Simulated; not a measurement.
## Geometry relaxation, with input and output: Ti₄H₃O₉ (part 1 of 3)

System: Ti₄H₃O₉ (slab, 32 atoms in the cell).
Method: DFT PBE+D3(BJ), scalar-relativistic, plane waves, PAW, no spin polarisation.

The structure derives from an entry of the Crystallography Open Database. The input holds or restrains some coordinates. Forces given for the steps count only the free coordinates. It belongs to a series of runs on one base structure; here: 1 H2 a cell, tilted, over a bridge H-H site.

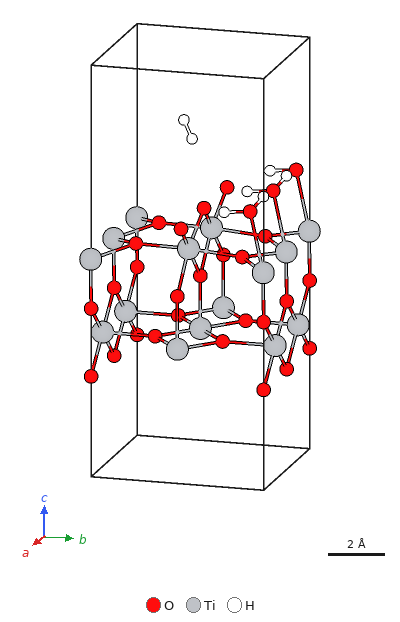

**Figure 1.** The starting structure (ball-and-stick view of the cell of the calculation, with the vacuum cut short, seen slightly off an axis). An atom can appear more than once, as a periodic image.

Key numbers:

| quantity | value |
| --- | --- |
| outcome | converged under the restraints of the input |
| electrons treated | 210 |
| free energy | −30341.4752 eV |
| work function, top face | 5.24 eV |
| work function, bottom face | 6.27 eV |
| Fermi energy | −1.430 eV |
| gap on the k-point mesh | 1.59 eV |
| final volume | 998.42 Å³ |
| work function (upper face) | 5.24 eV |
| largest force (length of the vector) at the end, held atoms and coordinates included | 4.535 eV/Å |
| hardware | 8 threads of Intel Xeon (Sapphire Rapids), 32 GiB of memory available, shared host |
| wall time | 1.8 min (CPU time 13 min) |
| peak memory | 3.1 GiB |

Remarks:

Warnings of the run: the exchange-correlation potential is rough where the density is thin.

Input file:
```yaml
crystal:
  lattice:
    - [5.9085268334, 0.0, 0.0]
    - [0.0, 6.5169368715, 0.0]
    - [0.0, 0.0, 25.9293098201]
  atoms:
    - { symbol: O, position: [0.0, 0.0, 0.3085311586] }
    - { symbol: O, position: [0.5, 0.0, 0.3085311586] }
    - { symbol: Ti, position: [0.0, 0.5, 0.3576974606] }
    - { symbol: Ti, position: [0.5, 0.5, 0.3576974606] }
    - { symbol: Ti, position: [0.25, 0.0, 0.3576974606] }
    - { symbol: Ti, position: [0.75, 0.0, 0.3576974606] }
    - { symbol: O, position: [0.25, 0.3043792196, 0.3576974606] }
    - { symbol: O, position: [0.75, 0.3043792196, 0.3576974606] }
    - { symbol: O, position: [0.25, 0.6956207804, 0.3576974606] }
    - { symbol: O, position: [0.75, 0.6956207804, 0.3576974606] }
    - { symbol: O, position: [0.0, 0.0, 0.4068637626] }
    - { symbol: O, position: [0.5, 0.0, 0.4068637626] }
    - { symbol: O, position: [0.0, 0.5, 0.4341985388] }
    - { symbol: O, position: [0.5, 0.5, 0.4341985388] }
    - { symbol: Ti, position: [0.0035075252, -0.0013628392, 0.4785489273] }
    - { symbol: Ti, position: [0.5035075252, -0.0013628392, 0.4785489273] }
    - { symbol: Ti, position: [0.2512504275, 0.4981727717, 0.4886054757] }
    - { symbol: Ti, position: [0.7512504275, 0.4981727717, 0.4886054757] }
    - { symbol: O, position: [0.2495162255, 0.8092166728, 0.4822834081] }
    - { symbol: O, position: [0.7495162255, 0.8092166728, 0.4822834081] }
    - { symbol: O, position: [0.2507866784, 0.192995921, 0.4899507927] }
    - { symbol: O, position: [0.7507866784, 0.192995921, 0.4899507927] }
    - { symbol: O, position: [0.0002927136, 0.5212574969, 0.5324968499] }
    - { symbol: O, position: [0.5002927136, 0.5212574969, 0.5324968499] }
    - { symbol: O, position: [0.0036258767, -0.0771814678, 0.5658015158] }
    - { symbol: O, position: [0.5036258767, -0.0771814678, 0.5658015158] }
    - { symbol: H, position: [0.8539865171, -0.039910322, 0.5791858041] }
    - { symbol: H, position: [0.3539865171, -0.039910322, 0.5791858041] }
    - { symbol: H, position: [0.9976821308, 0.7702975957, 0.5614238481] }
    - { symbol: H, position: [0.4976821308, 0.7702975957, 0.5614238481] }
    - { symbol: H, position: [0.1483698428, 0.3108703603, 0.635145643] }
    - { symbol: H, position: [0.175834324, 0.3651936369, 0.6104245839] }
basis:
  ecutwfc: 420
kpoints:
  mp_grid: { grid: [3, 3, 1] }
hamiltonian:
  xc: pbe
  dispersion: d3bj
scf:
  occupations: { method: gaussian, width: 0.05 }
output:
  forces: true
  eigenvalues: true
  write_density: true
  write_potential: true
  elf: true
  volumetric_format: npy
relax:
  adjacent_minimum: "off"
  f_tol: 0.04
  max_steps: 100
  constraints: [{ sites: [0, 1, 2, 3, 4, 5, 6, 7, 8, 9, 10, 11, 12, 13] }]
efield:
  axis: 3
  dipole_correction: true
  ramp_width: 0.04
```

Command:
```bash
dft run input.yaml --threads 8 --pin off --max-ram 20480MiB --backend cpu --events-out ev --progress --plain --runs-dir out
```

What the program printed:
```
Engine: dft, x86_64-unknown-linux-gnu
Pseudopotentials: kind: paw
Pseudopotential: O, paw, valence charge 6, recommended cutoff 420 eV (normal), O.paw
Pseudopotential: Ti, paw, valence charge 12, recommended cutoff 420 eV (normal), Ti.paw
Pseudopotential: H, paw, valence charge 1, recommended cutoff 420 eV (normal), H.paw
Functional definition: PBE
  parameter kappa = 0.804
  parameter beta = 0.06672455060314922
  exchange = pbe_x(kappa = kappa, mu = beta*pi^2/3)
  correlation = pbe_c(beta = beta)
Crystal: 32 atoms, lattice volume = 998.421 Å³
Basis set: ecut = 420 eV, 19525 PW (Γ), exchange–correlation on 80×90×360 points (8 copies of the dense FFT grid, shifted against one another)
Bands: 137, of which v1, the nominal top of the filled ones, is band 105 counted from 1 (104 counted from 0)
Symmetry: 1 space group operations
Space group: P1 (ITA 1), of the structure as read, at distance tolerance 1.0e-4 Å
k-points: 5 of 9 (time reversal used)
Non-local potential: O, projectors of the file, l = 0: 2, l = 1: 2, l = 2: 1
Non-local potential: Ti, projectors of the file, l = 0: 3, l = 1: 2, l = 2: 3, l = 3: 1
Non-local potential: H, projectors of the file, l = 0: 2, l = 1: 1
PAW form: soft (Blöchl's): semilocal exchange-correlation on the pseudo side does not see the compensation charge
PAW one-centre angular grid: O, 110 points (default); XC on 64 Gauss nodes
PAW one-centre angular grid: Ti, 590 points (default); XC on 64 Gauss nodes
PAW one-centre angular grid: H, 110 points (default); XC on 64 Gauss nodes
Initial density: superposition of atomic densities (neutral atoms: chi_scale 0, normalization atom), corrected by the library's trained network
Initial wavefunctions: pseudopotential atomic-orbital guess
Functional: x = pbe(κ = 0.804, μ = 0.2195149727645171), c = pbe(β = 0.06672455060314922)
SCF iter   1: F=—  HF=-30341.497616 eV  |F-HF|=—  |Δ(HF+E_count)|=         —  Δρ=3.54e-3  dr2=2.18e-1  ethr=1.77e-3  p=0.339 e·Å  D=6.14e-2 V/Å  ΔV_dip=-1.59 eV  dr2_dipole=1.01e-3  V_vac-E_F(+/−)=4.65/6.24 eV  ⟨swp⟩=5.8  Hψ=2843  notcnv=0  defer=26
efield: sawtooth ramp at fractional position 0.9518 (placed from the atoms, in the widest stretch of the axis that holds none; the zero of the levels goes with the place), width 0.0400; the density the first Hamiltonian is built on has a dipole p = 0.339 e·Å; the dipole correction subtracts the counter field D = 6.14e-2 V/Å, which shifts the + side's vacuum level by -1.59 eV against the − side's; the planar-averaged density in the ramp window peaks in size at 2.1e-6 e/Å³
preconditioner: auto → Resta (q_TF=auto, 2.104 Å⁻¹)  ε∞=3.0  [insulator: Δε(μ)=1.629 eV  Ē_g=9.998 eV  σ=0.050 eV  W_gap=1.00  n_scr=142 (ndim 8)  ℏωp=14.2 eV  f_vac=0.664  D(μ)=0.00/eV (n_scr^D=0)  ε∞_Penn≈3.0  vacuum switching on, ρ_ref=7.2e-3 e/Å³]
SCF iter   2: F=—  HF=-30341.482339 eV  |F-HF|=—  |Δ(HF+E_count)|=   1.53e-2  Δρ=3.48e-3  dr2=1.30e-1  ethr=1.04e-4  p=0.300 e·Å  D=5.44e-2 V/Å  ΔV_dip=-1.41 eV  dr2_dipole=9.00e-3  V_vac-E_F(+/−)=4.88/6.29 eV  ⟨swp⟩=2.0  Hψ=1129  notcnv=0  defer=125
SCF iter   3: F=—  HF=-30341.465857 eV  |F-HF|=—  |Δ(HF+E_count)|=   1.65e-2  Δρ=1.35e-3  dr2=2.97e-2  ethr=6.19e-5  p=0.266 e·Å  D=4.82e-2 V/Å  ΔV_dip=-1.25 eV  dr2_dipole=2.79e-5  V_vac-E_F(+/−)=5.02/6.27 eV  ⟨swp⟩=2.0  Hψ=894  notcnv=0  defer=125
SCF iter   4: F=—  HF=-30341.463391 eV  |F-HF|=—  |Δ(HF+E_count)|=   2.47e-3  Δρ=9.82e-4  dr2=1.17e-2  ethr=1.41e-5  p=0.244 e·Å  D=4.42e-2 V/Å  ΔV_dip=-1.15 eV  dr2_dipole=9.57e-4  V_vac-E_F(+/−)=5.13/6.28 eV  ⟨swp⟩=2.0  Hψ=1012  notcnv=0  defer=113
SCF iter   5: F=—  HF=-30341.461705 eV  |F-HF|=—  |Δ(HF+E_count)|=   1.69e-3  Δρ=2.49e-4  dr2=7.56e-4  ethr=5.58e-6  p=0.220 e·Å  D=3.99e-2 V/Å  ΔV_dip=-1.04 eV  dr2_dipole=1.66e-5  V_vac-E_F(+/−)=5.24/6.27 eV  ⟨swp⟩=2.0  Hψ=844  notcnv=0  defer=117
SCF iter   6: F=—  HF=-30341.461701 eV  |F-HF|=—  |Δ(HF+E_count)|=   3.98e-6  Δρ=1.89e-4  dr2=3.80e-4  ethr=3.60e-7  p=0.213 e·Å  D=3.86e-2 V/Å  ΔV_dip=-1.00 eV  dr2_dipole=9.66e-6  V_vac-E_F(+/−)=5.27/6.27 eV  ⟨swp⟩=2.0  Hψ=860  notcnv=0  defer=117
SCF iter   7: F=—  HF=-30341.461667 eV  |F-HF|=—  |Δ(HF+E_count)|=   3.41e-5  Δρ=7.82e-5  dr2=6.83e-5  ethr=1.81e-7  p=0.209 e·Å  D=3.78e-2 V/Å  ΔV_dip=-0.98 eV  dr2_dipole=2.66e-6  V_vac-E_F(+/−)=5.28/6.27 eV  ⟨swp⟩=2.0  Hψ=852  notcnv=0  defer=117
SCF iter   8: F=-30341.461665 eV  HF=-30341.461664 eV  |F-HF|=1.74e-6  |Δ(HF+E_count)|=   2.82e-6  Δρ=3.20e-5  dr2=7.99e-6  ethr=1.90e-8  p=0.207 e·Å  D=3.75e-2 V/Å  ΔV_dip=-0.97 eV  dr2_dipole=6.43e-9  V_vac-E_F(+/−)=5.29/6.27 eV  ⟨swp⟩=20.2  Hψ=7140  notcnv=0
SCF 1 converged in 8 iterations: F = -30341.461665 eV  dr2 = 7.99e-6
  greatest PAW one-centre occupation: 0.999 electrons in one spin orbital (limit 2), on the Ti atom at site 14 (counted from 0), in its partial waves of l = 0
relax step   1: F+E_penalty+E_count = -30341.46166545 eV  Δ(F+E_penalty+E_count) = +0.000e0 eV  max|allowed force component| = 9.966e-2 eV/Å  Δτ_max = 0.0000 Å  (8 SCF iters, dr2 threshold 4.00e-5 eV, accepted)
Initial density: handed on by an earlier stage of this run
Initial wavefunctions: those handed on with the density
iter 1 solved again at ethr=1.06e-4 eV; its pass at ethr=3.10e-3 eV (dr2=2.22e-1 eV) is discarded
SCF iter   1: F=—  HF=-30341.528232 eV  |F-HF|=—  |Δ(HF+E_count)|=         —  Δρ=6.00e-3  dr2=2.21e-1  ethr=1.06e-4  p=0.207 e·Å  D=3.75e-2 V/Å  ΔV_dip=-0.97 eV  dr2_dipole=1.15e-4  V_vac-E_F(+/−)=5.29/6.27 eV  ⟨swp⟩=1.2  Hψ=2028  notcnv=0  defer=35
efield: sawtooth ramp at fractional position 0.9518 (handed on by an earlier solve), width 0.0400; the density the first Hamiltonian is built on has a dipole p = 0.207 e·Å; the dipole correction subtracts the counter field D = 3.75e-2 V/Å, which shifts the + side's vacuum level by -0.97 eV against the − side's; the planar-averaged density in the ramp window peaks in size at 1.9e-6 e/Å³
preconditioner: auto → Resta (q_TF=auto, 2.104 Å⁻¹)  ε∞=3.0  [insulator: Δε(μ)=1.587 eV  Ē_g=9.984 eV  σ=0.050 eV  W_gap=1.00  n_scr=142 (ndim 8)  ℏωp=14.2 eV  f_vac=0.664  D(μ)=0.00/eV (n_scr^D=0)  ε∞_Penn≈3.0  vacuum switching on, ρ_ref=7.2e-3 e/Å³]
SCF iter   2: F=—  HF=-30341.476314 eV  |F-HF|=—  |Δ(HF+E_count)|=   5.19e-2  Δρ=2.51e-3  dr2=3.66e-2  ethr=1.05e-4  p=0.195 e·Å  D=3.53e-2 V/Å  ΔV_dip=-0.91 eV  dr2_dipole=2.64e-5  V_vac-E_F(+/−)=5.35/6.26 eV  ⟨swp⟩=2.0  Hψ=606  notcnv=0  defer=35
SCF iter   3: F=—  HF=-30341.469711 eV  |F-HF|=—  |Δ(HF+E_count)|=   6.60e-3  Δρ=4.01e-4  dr2=2.16e-3  ethr=1.74e-5  p=0.207 e·Å  D=3.75e-2 V/Å  ΔV_dip=-0.97 eV  dr2_dipole=1.29e-5  V_vac-E_F(+/−)=5.29/6.27 eV  ⟨swp⟩=2.8  Hψ=705  notcnv=0  defer=35
SCF iter   4: F=—  HF=-30341.470022 eV  |F-HF|=—  |Δ(HF+E_count)|=   3.11e-4  Δρ=5.12e-4  dr2=3.95e-3  ethr=1.03e-6  p=0.208 e·Å  D=3.77e-2 V/Å  ΔV_dip=-0.98 eV  dr2_dipole=1.55e-4  V_vac-E_F(+/−)=5.29/6.27 eV  ⟨swp⟩=3.0  Hψ=913  notcnv=0  defer=35
SCF iter   5: F=—  HF=-30341.469599 eV  |F-HF|=—  |Δ(HF+E_count)|=   4.23e-4  Δρ=1.87e-4  dr2=4.71e-4  ethr=1.03e-6  p=0.215 e·Å  D=3.89e-2 V/Å  ΔV_dip=-1.01 eV  dr2_dipole=2.59e-6  V_vac-E_F(+/−)=5.26/6.27 eV  ⟨swp⟩=2.0  Hψ=845  notcnv=0  defer=35
SCF iter   6: F=—  HF=-30341.469527 eV  |F-HF|=—  |Δ(HF+E_count)|=   7.14e-5  Δρ=4.59e-5  dr2=2.35e-5  ethr=2.24e-7  p=0.215 e·Å  D=3.89e-2 V/Å  ΔV_dip=-1.01 eV  dr2_dipole=1.57e-6  V_vac-E_F(+/−)=5.26/6.27 eV  ⟨swp⟩=2.0  Hψ=843  notcnv=0  defer=35
SCF iter   7: F=—  HF=-30341.469286 eV  |F-HF|=—  |Δ(HF+E_count)|=   2.41e-4  Δρ=2.36e-5  dr2=5.85e-6  ethr=1.12e-8  p=0.216 e·Å  D=3.91e-2 V/Å  ΔV_dip=-1.01 eV  dr2_dipole=6.48e-8  V_vac-E_F(+/−)=5.25/6.27 eV  ⟨swp⟩=3.0  Hψ=1258  notcnv=0  defer=33
SCF iter   8: F=—  HF=-30341.469288 eV  |F-HF|=—  |Δ(HF+E_count)|=   2.47e-6  Δρ=1.17e-5  dr2=1.41e-6  ethr=2.79e-9  p=0.216 e·Å  D=3.91e-2 V/Å  ΔV_dip=-1.01 eV  dr2_dipole=2.98e-10  V_vac-E_F(+/−)=5.25/6.27 eV  ⟨swp⟩=2.0  Hψ=823  notcnv=0  defer=33
SCF iter   9: F=—  HF=-30341.469289 eV  |F-HF|=—  |Δ(HF+E_count)|=   8.38e-7  Δρ=6.03e-6  dr2=4.55e-7  ethr=6.72e-10  p=0.216 e·Å  D=3.91e-2 V/Å  ΔV_dip=-1.01 eV  dr2_dipole=1.58e-8  V_vac-E_F(+/−)=5.25/6.27 eV  ⟨swp⟩=2.0  Hψ=853  notcnv=0  defer=33
SCF iter  10: F=-30341.469289 eV  HF=-30341.469289 eV  |F-HF|=1.44e-8  |Δ(HF+E_count)|=   6.74e-8  Δρ=2.01e-6  dr2=4.44e-8  ethr=4.76e-11  p=0.216 e·Å  D=3.91e-2 V/Å  ΔV_dip=-1.02 eV  dr2_dipole=2.78e-11  V_vac-E_F(+/−)=5.25/6.27 eV  ⟨swp⟩=16.4  Hψ=5419  notcnv=0
SCF 2 converged in 10 iterations: F = -30341.469289 eV  dr2 = 4.44e-8
[... from here on the iterations of each SCF are left out, up to the last one ...]
relax step   2: F+E_penalty+E_count = -30341.46928939 eV  Δ(F+E_penalty+E_count) = -7.624e-3 eV  max|allowed force component| = 3.664e-2 eV/Å  Δτ_max = 0.1949 Å  (10 SCF iters, accepted)
efield: sawtooth ramp at fractional position 0.9518 (handed on by an earlier solve), width 0.0400; the density the first Hamiltonian is built on has a dipole p = 0.216 e·Å; the dipole correction subtracts the counter field D = 3.91e-2 V/Å, which shifts the + side's vacuum level by -1.02 eV against the − side's; the planar-averaged density in the ramp window peaks in size at 2.3e-6 e/Å³
preconditioner: auto → Resta (q_TF=auto, 2.104 Å⁻¹)  ε∞=3.0  [insulator: Δε(μ)=1.587 eV  Ē_g=9.985 eV  σ=0.050 eV  W_gap=1.00  n_scr=142 (ndim 8)  ℏωp=14.2 eV  f_vac=0.664  D(μ)=0.00/eV (n_scr^D=0)  ε∞_Penn≈3.0  vacuum switching on, ρ_ref=7.2e-3 e/Å³]
SCF 3 converged in 10 iterations: F = -30341.471394 eV  dr2 = 9.03e-9
relax step   3: F+E_penalty+E_count = -30341.47139379 eV  Δ(F+E_penalty+E_count) = -2.104e-3 eV  max|allowed force component| = 1.637e-1 eV/Å  Δτ_max = 0.1006 Å  (10 SCF iters, accepted)
efield: sawtooth ramp at fractional position 0.9518 (handed on by an earlier solve), width 0.0400; the density the first Hamiltonian is built on has a dipole p = 0.216 e·Å; the dipole correction subtracts the counter field D = 3.92e-2 V/Å, which shifts the + side's vacuum level by -1.02 eV against the − side's; the planar-averaged density in the ramp window peaks in size at 2.2e-6 e/Å³
preconditioner: auto → Resta (q_TF=auto, 2.104 Å⁻¹)  ε∞=3.0  [insulator: Δε(μ)=1.586 eV  Ē_g=9.983 eV  σ=0.050 eV  W_gap=1.00  n_scr=142 (ndim 8)  ℏωp=14.2 eV  f_vac=0.664  D(μ)=0.00/eV (n_scr^D=0)  ε∞_Penn≈3.0  vacuum switching on, ρ_ref=7.2e-3 e/Å³]
SCF 4 converged in 6 iterations: F = -30341.471912 eV  dr2 = 2.97e-6
relax step   4: F+E_penalty+E_count = -30341.47191185 eV  Δ(F+E_penalty+E_count) = -5.181e-4 eV  max|allowed force component| = 3.310e-1 eV/Å  Δτ_max = 0.1013 Å  (6 SCF iters, dr2 threshold 3.62e-6 eV, accepted)
efield: sawtooth ramp at fractional position 0.9518 (handed on by an earlier solve), width 0.0400; the density the first Hamiltonian is built on has a dipole p = 0.216 e·Å; the dipole correction subtracts the counter field D = 3.92e-2 V/Å, which shifts the + side's vacuum level by -1.02 eV against the − side's; the planar-averaged density in the ramp window peaks in size at 1.7e-6 e/Å³
preconditioner: auto → Resta (q_TF=auto, 2.104 Å⁻¹)  ε∞=3.0  [insulator: Δε(μ)=1.586 eV  Ē_g=9.986 eV  σ=0.050 eV  W_gap=1.00  n_scr=142 (ndim 8)  ℏωp=14.2 eV  f_vac=0.664  D(μ)=0.00/eV (n_scr^D=0)  ε∞_Penn≈3.0  vacuum switching on, ρ_ref=7.2e-3 e/Å³]
SCF 5 converged in 6 iterations: F = -30341.472289 eV  dr2 = 4.25e-5
relax step   5: F+E_penalty+E_count = -30341.47228942 eV  Δ(F+E_penalty+E_count) = -3.776e-4 eV  max|allowed force component| = 1.995e-1 eV/Å  Δτ_max = 0.2000 Å  (6 SCF iters, dr2 threshold 1.00e-4 eV, accepted)
efield: sawtooth ramp at fractional position 0.9518 (handed on by an earlier solve), width 0.0400; the density the first Hamiltonian is built on has a dipole p = 0.225 e·Å; the dipole correction subtracts the counter field D = 4.07e-2 V/Å, which shifts the + side's vacuum level by -1.06 eV against the − side's; the planar-averaged density in the ramp window peaks in size at 1.6e-6 e/Å³
preconditioner: auto → Resta (q_TF=auto, 2.104 Å⁻¹)  ε∞=3.0  [insulator: Δε(μ)=1.588 eV  Ē_g=9.985 eV  σ=0.050 eV  W_gap=1.00  n_scr=142 (ndim 8)  ℏωp=14.2 eV  f_vac=0.665  D(μ)=0.00/eV (n_scr^D=0)  ε∞_Penn≈3.0  vacuum switching on, ρ_ref=7.2e-3 e/Å³]
SCF 6 converged in 7 iterations: F = -30341.460731 eV  dr2 = 8.33e-6
  greatest PAW one-centre occupation: 0.999 electrons in one spin orbital (limit 2), on the Ti atom at site 15 (counted from 0), in its partial waves of l = 0
relax step   6: F+E_penalty+E_count = -30341.46073116 eV  Δ(F+E_penalty+E_count) = +1.156e-2 eV  max|allowed force component| = 2.072e-1 eV/Å  Δτ_max = 0.1258 Å  (7 SCF iters, dr2 threshold 1.45e-5 eV, rejected (line search))
SCF iter   1: F=—  HF=-30341.482925 eV  |F-HF|=—  |Δ(HF+E_count)|=         —  Δρ=3.26e-3  dr2=4.66e-2  ethr=2.25e-4  p=0.198 e·Å  D=3.59e-2 V/Å  ΔV_dip=-0.93 eV  dr2_dipole=8.63e-5  V_vac-E_F(+/−)=5.34/6.27 eV  ⟨swp⟩=3.6  Hψ=1415  notcnv=0  defer=114
efield: sawtooth ramp at fractional position 0.9518 (handed on by an earlier solve), width 0.0400; the density the first Hamiltonian is built on has a dipole p = 0.198 e·Å; the dipole correction subtracts the counter field D = 3.59e-2 V/Å, which shifts the + side's vacuum level by -0.93 eV against the − side's; the planar-averaged density in the ramp window peaks in size at 1.7e-6 e/Å³
preconditioner: auto → Resta (q_TF=auto, 2.104 Å⁻¹)  ε∞=3.0  [insulator: Δε(μ)=1.587 eV  Ē_g=9.983 eV  σ=0.050 eV  W_gap=1.00  n_scr=142 (ndim 8)  ℏωp=14.2 eV  f_vac=0.664  D(μ)=0.00/eV (n_scr^D=0)  ε∞_Penn≈3.0  vacuum switching on, ρ_ref=7.2e-3 e/Å³]
SCF iter   2: F=—  HF=-30341.476092 eV  |F-HF|=—  |Δ(HF+E_count)|=   6.83e-3  Δρ=1.64e-3  dr2=1.12e-2  ethr=2.22e-5  p=0.205 e·Å  D=3.72e-2 V/Å  ΔV_dip=-0.97 eV  dr2_dipole=1.08e-4  V_vac-E_F(+/−)=5.30/6.27 eV  ⟨swp⟩=2.0  Hψ=1092  notcnv=0  defer=114
SCF iter   3: F=—  HF=-30341.476706 eV  |F-HF|=—  |Δ(HF+E_count)|=   6.14e-4  Δρ=7.58e-4  dr2=8.24e-3  ethr=5.34e-6  p=0.220 e·Å  D=3.98e-2 V/Å  ΔV_dip=-1.03 eV  dr2_dipole=1.19e-4  V_vac-E_F(+/−)=5.23/6.27 eV  ⟨swp⟩=2.4  Hψ=956  notcnv=0  defer=114
SCF iter   4: F=—  HF=-30341.475489 eV  |F-HF|=—  |Δ(HF+E_count)|=   1.22e-3  Δρ=2.40e-4  dr2=7.57e-4  ethr=3.92e-6  p=0.216 e·Å  D=3.92e-2 V/Å  ΔV_dip=-1.02 eV  dr2_dipole=2.39e-5  V_vac-E_F(+/−)=5.25/6.26 eV  ⟨swp⟩=2.0  Hψ=864  notcnv=0  defer=114
SCF iter   5: F=—  HF=-30341.475430 eV  |F-HF|=—  |Δ(HF+E_count)|=   5.97e-5  Δρ=1.32e-4  dr2=2.25e-4  ethr=3.60e-7  p=0.218 e·Å  D=3.95e-2 V/Å  ΔV_dip=-1.02 eV  dr2_dipole=3.66e-6  V_vac-E_F(+/−)=5.24/6.27 eV  ⟨swp⟩=3.0  Hψ=897  notcnv=0  defer=114
SCF iter   6: F=—  HF=-30341.475420 eV  |F-HF|=—  |Δ(HF+E_count)|=   1.01e-5  Δρ=7.32e-5  dr2=6.07e-5  ethr=1.07e-7  p=0.218 e·Å  D=3.94e-2 V/Å  ΔV_dip=-1.02 eV  dr2_dipole=2.18e-6  V_vac-E_F(+/−)=5.24/6.27 eV  ⟨swp⟩=2.2  Hψ=844  notcnv=0  defer=114
SCF iter   7: F=—  HF=-30341.475162 eV  |F-HF|=—  |Δ(HF+E_count)|=   2.57e-4  Δρ=2.25e-5  dr2=5.65e-6  ethr=2.89e-8  p=0.218 e·Å  D=3.96e-2 V/Å  ΔV_dip=-1.03 eV  dr2_dipole=1.38e-7  V_vac-E_F(+/−)=5.24/6.27 eV  ⟨swp⟩=2.2  Hψ=1190  notcnv=0  defer=113
SCF iter   8: F=—  HF=-30341.475163 eV  |F-HF|=—  |Δ(HF+E_count)|=   9.03e-7  Δρ=1.46e-5  dr2=2.25e-6  ethr=2.69e-9  p=0.218 e·Å  D=3.96e-2 V/Å  ΔV_dip=-1.03 eV  dr2_dipole=1.59e-8  V_vac-E_F(+/−)=5.24/6.27 eV  ⟨swp⟩=2.2  Hψ=924  notcnv=0  defer=113
SCF iter   9: F=—  HF=-30341.475163 eV  |F-HF|=—  |Δ(HF+E_count)|=   3.00e-7  Δρ=5.51e-6  dr2=3.03e-7  ethr=1.07e-9  p=0.219 e·Å  D=3.96e-2 V/Å  ΔV_dip=-1.03 eV  dr2_dipole=3.94e-9  V_vac-E_F(+/−)=5.24/6.27 eV  ⟨swp⟩=2.0  Hψ=833  notcnv=0  defer=113
SCF iter  10: F=—  HF=-30341.475163 eV  |F-HF|=—  |Δ(HF+E_count)|=   3.50e-8  Δρ=3.08e-6  dr2=1.03e-7  ethr=4.76e-11  p=0.219 e·Å  D=3.96e-2 V/Å  ΔV_dip=-1.03 eV  dr2_dipole=3.94e-11  V_vac-E_F(+/−)=5.24/6.27 eV  ⟨swp⟩=18.6  Hψ=5457  notcnv=0
SCF iter  11: F=-30341.475163 eV  HF=-30341.475163 eV  |F-HF|=5.40e-9  |Δ(HF+E_count)|=   5.41e-9  Δρ=1.00e-6  dr2=9.01e-9  ethr=4.76e-11  p=0.219 e·Å  D=3.96e-2 V/Å  ΔV_dip=-1.03 eV  dr2_dipole=1.21e-11  V_vac-E_F(+/−)=5.24/6.27 eV  ⟨swp⟩=9.0  Hψ=3964  notcnv=0
SCF 7 converged in 11 iterations: F = -30341.475163 eV  dr2 = 9.01e-9
relax step   7: F+E_penalty+E_count = -30341.47516342 eV  Δ(F+E_penalty+E_count) = -2.874e-3 eV  max|allowed force component| = 3.096e-2 eV/Å  Δτ_max = 0.0489 Å  (11 SCF iters, accepted)
```
